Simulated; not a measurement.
# Magnetic order in a calculation of MnS

MnS, cubic, space group Fm3̄m (No. 225). Collinear spins, PBEsol+U. Red arrows stand for moments up, blue ones for moments down; the arrows' direction in space is only a way to draw them. Other atoms are drawn small. Thin lines mark a cell that repeats in the calculation.

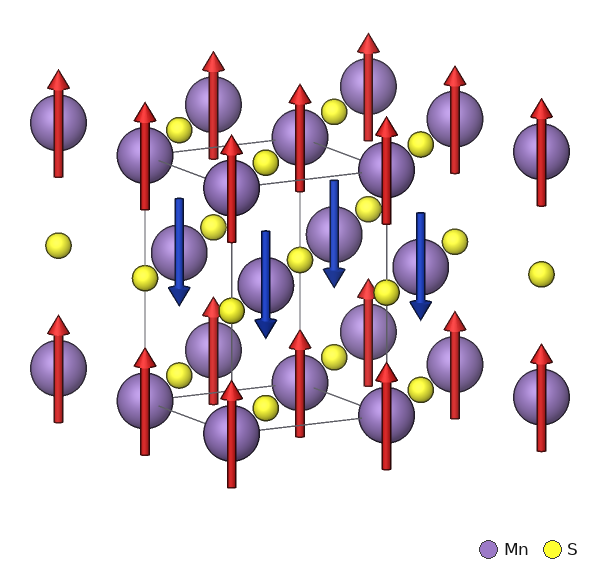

The Mn atoms carry 4.47 μB each, as the program attributes them to the atoms. Counted once each, as many moments point up as down, so the order is antiferromagnetic; the picture shows some atoms more than once. Seen from any one Mn atom, of the 12 Mn at 3.68 Å, 4 are parallel and 8 antiparallel; all six Mn at 5.21 Å are parallel; of the 24 Mn at 6.38 Å, 8 are parallel and 16 antiparallel. One run doesn't tell whether another order has a lower energy.

Run time: 3 s on 4 threads of Arm Neoverse V1, shared host (SCF, PBEsol+U, spin-polarised, MnS, 4 atoms, k-mesh 10×5×10, cutoff 420 eV).
